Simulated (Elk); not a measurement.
# Magnetic state of VS2 from several starts

Aim: find out whether VS2 carries moments, and which collinear order costs least.

Program: Elk 11.2.3 (patched build). Level of theory: LDA (Perdew-Wang) with U = 3.20 eV on V d (around mean field); all-electron APW+lo, Dirac cores, scalar-relativistic bands. Results are calculated unless marked as measured.

**1. Starting point**

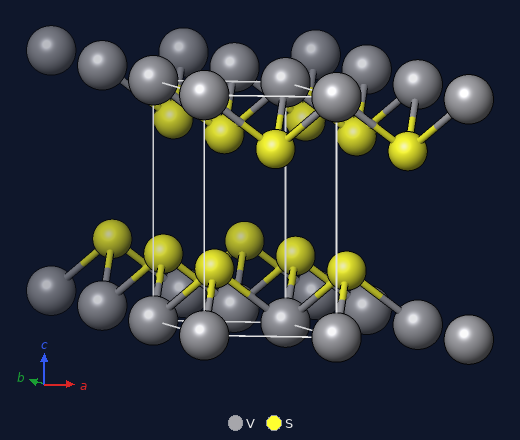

Start, viewed slightly off an axis; vanadium grey, sulfur yellow. 2×3×1 cells are drawn. Bonds to atoms that aren't drawn are left out. Some periodic images of atoms are drawn too.

The cell comes from a database of computed structures and need not be the stable phase.

The settings of this session are not all sound (see the inputs), so it shows what such settings give, not the properties of the crystal.

**2. Order 1, typed as ferro +**

Parallel moments need no larger cell; this start tests for a ferromagnetic state only. A Hubbard term is added for the open shell, at a value in common use.

Moments are seeded by fields in the spheres (the last three columns under atoms), set against the wanted direction and reduced each loop.

Contents of elk.in:

```
tasks
  0
  33
  73

xctype
  3

rgkmax
  7.0

nempty
  12

swidth
  0.02

reducebf
  0.6

epsengy
  1e-05

maxscl
  100

lmaxi
  3

stype
  0

spinpol
  .true.

sppath
  './'

avec
  6.17877179919 0.00000000000 0.00000000000
  -3.08938589969 5.35097334231 0.00000000000
  0.00000000000 0.00000000000 11.21188072305

atoms
  2
  'V.in'
  1
  0.0000000000 0.0000000000 0.0000000000   0.000000 0.000000 -0.200000
  'S.in'
  2
  0.6666666700 0.3333333300 0.7606233300   0.000000 0.000000 0.000000
  0.3333333300 0.6666666700 0.2393766700   0.000000 0.000000 0.000000

ngridk
  8 8 4

dft+u
  2 1
  1 2 0.117598 0.000000

plot3d
  0 0 0
  1 0 0
  0 1 0
  0 0 1
  17 17 30
```

Launch:

```sh
$ OMP_NUM_THREADS=4 elk
```

Numbers of over 12 decimals in the logs are rounded to 6 here.

What it wrote:

```text
Info(gndstate): no moment of its own; a second start begins; STATE.OUT holds the state before
Warning(gndstate): too few loops for a start from a stronger field : 100
 a state with a moment may lie lower: a larger maxscl lets the run look
Warning(gndstate): core states of species 2 leak from the muffin-tin :   0.1211958258E-03
Warning(gndstate): forces or DFT+U at lmaxo under 8 : 6
  [figures from our tests cut]: type lmaxo 8 and lmaxapw 10

--- INFO.OUT ---
┌─────────────────────────┐
│ Elk code version 11.2.3 │
└─────────────────────────┘

All units are atomic (Hartree, Bohr, etc.)

┌─────────────────────────────────────────────────┐
│ Ground-state run starting from atomic densities │
└─────────────────────────────────────────────────┘

Lattice vectors :
   6.178771799       0.000000000       0.000000000
  -3.089385900       5.350973342       0.000000000
   0.000000000       0.000000000       11.21188072

Reciprocal lattice vectors :
   1.016898748      0.5871067659      -0.000000000
   0.000000000       1.174213532       0.000000000
   0.000000000      -0.000000000      0.5604042232

Unit cell volume      :    370.6921694
Brillouin zone volume :   0.6691541767

Muffin-tin inner radius fraction :   0.1000000000E-01

Nuclei treated as point charges

Species : 1 (V)
 parameters loaded from : V.in
 name : vanadium
 nuclear charge    :   -23.00000000
 electronic charge :    23.00000000
 atomic mass :    92860.67382
 muffin-tin radius :    2.303047876
 number of radial points in muffin-tin :    497
 inner part over the whole radius :   0.9732701440E-02
 number on inner part of muffin-tin    :    349
 approximate nuclear radius :   0.6897515165E-04
 number of mesh points to nuclear radius :    164
 atomic positions (lattice), magnetic fields (Cartesian) :
  1 :   0.00000000  0.00000000  0.00000000    0.00000000  0.00000000 -0.20000000

Species : 2 (S)
 parameters loaded from : S.in
 name : sulphur
 nuclear charge    :   -16.00000000
 electronic charge :    16.00000000
 atomic mass :    58450.91931
 muffin-tin radius :    2.111127220
 number of radial points in muffin-tin :    397
 inner part over the whole radius :   0.9823342184E-02
 number on inner part of muffin-tin    :    277
 approximate nuclear radius :   0.6195814986E-04
 number of mesh points to nuclear radius :    126
 atomic positions (lattice), magnetic fields (Cartesian) :
  1 :  -0.33333333  0.33333333 -0.23937667    0.00000000  0.00000000  0.00000000
  2 :   0.33333333 -0.33333333  0.23937667    0.00000000  0.00000000  0.00000000

Total number of atoms per unit cell :    3
Total muffin-tin volume :    129.9924982
 ratio of muffin-tin to unit cell volume :   0.3506750585

Spin treatment :
 spin-polarised
 global magnetic field (Cartesian) :    0.000000000       0.000000000       0.000000000
 collinear magnetisation in z-direction

Number of Bravais lattice symmetries :   24
Number of crystal symmetries         :   12
Crystal has inversion symmetry
Real symmetric eigensolver will be used

k-point grid :      8     8     4
k-point offset :    0.000000000       0.000000000       0.000000000
k-point set is reduced with full crystal symmetry group
Total number of k-points :       35

Muffin-tin radius times maximum |G+k| :    7.000000000
 using average radius
Maximum |G+k| for APW functions       :    3.218241698
Maximum (1/2)|G+k|²                   :    5.178539812
Maximum |G| for potential and density :    12.00000000
Constant for pseudocharge density :    7
 order of it for each species :   14  14
 order of it for pair densities of each species (exact exchange by exxq0 0: 14) :   11   9
Radial integration step length :    1

G-vector grid sizes :     24    24    45
Number of G-vectors :    10837

Maximum angular momentum used for
 APW functions            :    8
 outer part of muffin-tin :    6
 inner part of muffin-tin :    3

Total nuclear charge    :   -55.00000000
Total core charge       :    30.00000000
Total valence charge    :    25.00000000
Total excess charge     :    0.000000000
Total electronic charge :    55.00000000

Effective Wigner radius, rₛ :    1.171801468

Number of empty states         :     36
Total number of valence states :     98
Total number of core states    :     30

Third-order local-orbitals added for an l without core states : T
Total number of local-orbitals :     28

Exchange-correlation functional :      3     0     0
 Perdew-Wang/Ceperley-Alder, Phys. Rev. B 45, 13244 (1992)
 gradient requirement :    0
 local density approximation (LDA)

DFT+U calculation
 around mean field (AMF)
 see Phys. Rev. B 49, 14211 (1994)
 species : 1 (V), l = 2, U =   0.11759800, J =   0.00000000

Smearing type :    0
 Gaussian
Smearing width :   0.2000000000E-01
Effective electronic temperature (K) :    6315.500496

Mixing type :    3
 Broyden mixing, J. Phys. A: Math. Gen. 17, L317 (1984)

Kohn-Sham potential initialised from atomic data

┌──────────────────────────────┐
│ Self-consistent loop started │
└──────────────────────────────┘

┌─────────────────┐
│ Loop number : 1 │
└─────────────────┘

Energies :
 Fermi                       :     0.90962253297976E-01
 sum of occupied eigenvalues :     -1004.8037283229
 electron kinetic            :      1753.5444151142
 core electron kinetic       :      1644.1989413949
 Coulomb                     :     -3405.4103223654
 Coulomb potential           :     -2633.0107420862
 nuclear-nuclear             :     -253.74713033852
 electron-nuclear            :     -3677.1019430458
 Hartree                     :      525.43875101891
 Madelung                    :     -2088.9049513223
 xc potential                :     -125.29512881636
 xc effective B-field        :    -0.22591904906863E-01
 external B-field            :      0.000000
 exchange                    :     -87.788096504327
 correlation                 :     -4.398536
 DFT+U                       :     0.18171990788672E-02
 electron entropic           :    -0.90851818849597E-02
 total energy                :     -1744.0598076778
 (external B-field energy excluded from total)

Density of states at Fermi energy :    45.42590942
 (states/Hartree/unit cell)

Estimated indirect band gap :   0.3270758288E-03
 from k-point 34 to k-point 11
Estimated direct band gap   :   0.1942468585E-02
 at k-point 11

Charges :
 core                        :    30.00000000
 valence                     :    25.00000000
 interstitial                :    5.042712808
 muffin-tins (core leakage)
  species : 1 (V)
   atom 1                    :    21.24594391     ( -0.3519545700E-05)
  species : 2 (S)
   atom 1                    :    14.35567164     (  0.1234300685E-03)
   atom 2                    :    14.35567164     (  0.1234300685E-03)
 total in muffin-tins        :    49.95728719
 total calculated charge     :    54.99898263
 total charge                :    55.00000000
 error                       :   0.1017366097E-02

Moments :
 interstitial                :   0.5161404975E-01
 muffin-tins
  species : 1 (V)
   atom 1                    :    1.091265909
  species : 2 (S)
   atom 1                    :  -0.9003262348E-01
   atom 2                    :  -0.9003262348E-01
 total in muffin-tins        :   0.9112006623
 total moment                :   0.9628147121

┌─────────────────┐
│ Loop number : 2 │
└─────────────────┘

Energies :
 Fermi                       :     0.91875124036236E-01
 sum of occupied eigenvalues :     -1004.7729521370
 electron kinetic            :      1753.5646653969
 core electron kinetic       :      1644.1624199956
 Coulomb                     :     -3405.4962640140
 Coulomb potential           :     -2632.8912506800
 nuclear-nuclear             :     -253.74713033852
 electron-nuclear            :     -3677.3956536643
 Hartree                     :      525.64651998880
 Madelung                    :     -2089.0506386740
 xc potential                :     -125.40397052061
 xc effective B-field        :    -0.23199610576110E-01
 external B-field            :      0.000000
 exchange                    :     -87.797987738037
 correlation                 :     -4.398799
 DFT+U                       :     0.25195468430973E-02
 electron entropic           :    -0.86349734298304E-02
 total energy                :     -1744.1345010222
 (external B-field energy excluded from total)

Density of states at Fermi energy :    43.17486715
 (states/Hartree/unit cell)

Estimated indirect band gap :   0.4417445421E-03
 from k-point 1 to k-point 11
Estimated direct band gap   :   0.1894515918E-02
 at k-point 11

Charges :
 core                        :    30.00000000
 valence                     :    25.00000000
 interstitial                :    5.036089687
 muffin-tins (core leakage)
  species : 1 (V)
   atom 1                    :    21.26692569     ( -0.3519547128E-05)
  species : 2 (S)
   atom 1                    :    14.34849231     (  0.1234395400E-03)
   atom 2                    :    14.34849231     (  0.1234395400E-03)
 total in muffin-tins        :    49.96391031
 total calculated charge     :    54.99897565
 total charge                :    55.00000000
 error                       :   0.1024351003E-02

Moments :
 interstitial                :   0.6097499087E-01
 muffin-tins
  species : 1 (V)
   atom 1                    :    1.098644782
  species : 2 (S)
   atom 1                    :  -0.8540733930E-01
   atom 2                    :  -0.8540733930E-01
 total in muffin-tins        :   0.9278301034
 total moment                :   0.9888050943

RMS change in Kohn-Sham potential (target) :   0.2788476627     (  0.1000000000E-05)
Absolute change in total energy (target)   :   0.7469334441E-01 (  0.1000000000E-04)

[... loops 3 to 88 left out ...]

┌──────────────────┐
│ Loop number : 89 │
└──────────────────┘

Energies :
 Fermi                       :     0.199822
 sum of occupied eigenvalues :     -999.62981385567
 electron kinetic            :      1755.4578586054
 core electron kinetic       :      1644.4052630282
 Coulomb                     :     -3406.7052184102
 Coulomb potential           :     -2633.0663012218
 nuclear-nuclear             :     -253.74713033852
 electron-nuclear            :     -3679.6550589478
 Hartree                     :      526.69697087610
 Madelung                    :     -2090.1720677993
 xc potential                :     -122.02137057493
 xc effective B-field        :    -0.65703932021604E-06
 external B-field            :      0.000000
 exchange                    :     -87.867331077328
 correlation                 :     -4.402869
 DFT+U                       :     0.21593018251094E-02
 electron entropic           :    -0.10673464718542E-01
 total energy                :     -1743.5260736724
 (external B-field energy excluded from total)

Density of states at Fermi energy :    53.36732359
 (states/Hartree/unit cell)

Estimated indirect band gap :   0.6109070068E-03
 from k-point 6 to k-point 18
Estimated direct band gap   :   0.1400889214E-01
 at k-point 26

Charges :
 core                        :    30.00000000
 valence                     :    25.00000000
 interstitial                :    5.087205322
 muffin-tins (core leakage)
  species : 1 (V)
   atom 1                    :    21.43221896     ( -0.3519562158E-05)
  species : 2 (S)
   atom 1                    :    14.24028786     (  0.1211958256E-03)
   atom 2                    :    14.24028786     (  0.1211958256E-03)
 total in muffin-tins        :    49.91279468
 total calculated charge     :    54.99907256
 total charge                :    55.00000000
 error                       :   0.9274414470E-03

Moments :
 interstitial                :   0.5246462332E-03
 muffin-tins
  species : 1 (V)
   atom 1                    :   0.4680202309E-02
  species : 2 (S)
   atom 1                    :  -0.1687012639E-03
   atom 2                    :  -0.1687012639E-03
 total in muffin-tins        :   0.4342799781E-02
 total moment                :   0.4867446014E-02

RMS change in Kohn-Sham potential (target) :   0.5530121248E-06 (  0.1000000000E-05)
Absolute change in total energy (target)   :   0.1848934062E-05 (  0.1000000000E-04)

Convergence targets achieved

┌──────────────────┐
│ Loop number : 90 │
└──────────────────┘

Energies :
 Fermi                       :     0.199822
 sum of occupied eigenvalues :     -999.62981389510
 electron kinetic            :      1755.4578549128
 core electron kinetic       :      1644.4052628598
 Coulomb                     :     -3406.7052154050
 Coulomb potential           :     -2633.0663063291
 nuclear-nuclear             :     -253.74713033852
 electron-nuclear            :     -3679.6550477428
 Hartree                     :      526.69696267631
 Madelung                    :     -2090.1720622404
 xc potential                :     -122.02136186461
 xc effective B-field        :    -0.56556492343190E-06
 external B-field            :      0.000000
 exchange                    :     -87.867330660582
 correlation                 :     -4.402869
 DFT+U                       :     0.21592378804877E-02
 electron entropic           :    -0.10673446173777E-01
 total energy                :     -1743.5260739848
 (external B-field energy excluded from total)

Density of states at Fermi energy :    53.36723087
 (states/Hartree/unit cell)

Estimated indirect band gap :   0.6218459260E-03
 from k-point 6 to k-point 18
Estimated direct band gap   :   0.1402603056E-01
 at k-point 26

Charges :
 core                        :    30.00000000
 valence                     :    25.00000000
 interstitial                :    5.087205662
 muffin-tins (core leakage)
  species : 1 (V)
   atom 1                    :    21.43221845     ( -0.3519560986E-05)
  species : 2 (S)
   atom 1                    :    14.24028794     (  0.1211958258E-03)
   atom 2                    :    14.24028794     (  0.1211958258E-03)
 total in muffin-tins        :    49.91279434
 total calculated charge     :    54.99907256
 total charge                :    55.00000000
 error                       :   0.9274418389E-03

Moments :
 interstitial                :   0.4810710989E-03
 muffin-tins
  species : 1 (V)
   atom 1                    :   0.4471462049E-02
  species : 2 (S)
   atom 1                    :  -0.1821317234E-03
   atom 2                    :  -0.1821317234E-03
 total in muffin-tins        :   0.4107198602E-02
 total moment                :   0.4588269701E-02

┌──────────────────────────────┐
│ Self-consistent loop stopped │
└──────────────────────────────┘

Warning : core states of species 2 leak from the muffin-tin :   0.1211958258E-03

Warning : forces or DFT+U at lmaxo under 8 : 6

Wrote STATE.OUT
```

Wall time 2.5 min (4 threads of Arm Neoverse V2, shared host); peak memory 0.16 GiB.

The moments died away, and this build then starts once more from a stronger push, within the same count of loops. It warns that loops lacked for a still stronger start, so a state with moments is not ruled out.

Spin moment in the muffin-tin sphere by atom:

```csv
atom,spin moment in the muffin-tin sphere (μB)
V1,0.0045
S2,-0.0002
S3,-0.0002
```

This step gave:

- final state: non-magnetic

No moment is left under the U: the shell may be closed, low-spin or itinerant here, or a magnetic state was missed.

After 90 cycles the seed has died away: no moment is left.

(Part 1 of 2 ends here.)

[Logs and program files are shortened in this print: banners, set-up blocks, solver, clock and traceback lines can be left out without a mark of their own.]

[Logs are printed without paths, hosts, clocks, repeated set-up lines and the standing remarks that a program may print on its own settings, such as how far it seeks lower states.]

[Hosts, paths, dates, database ids (printed as entryN), source tags and the programs' standing remarks are cut or masked in the printed files.]

[Where a cell is said to come from a database of computed structures, the database is the Materials Project.]
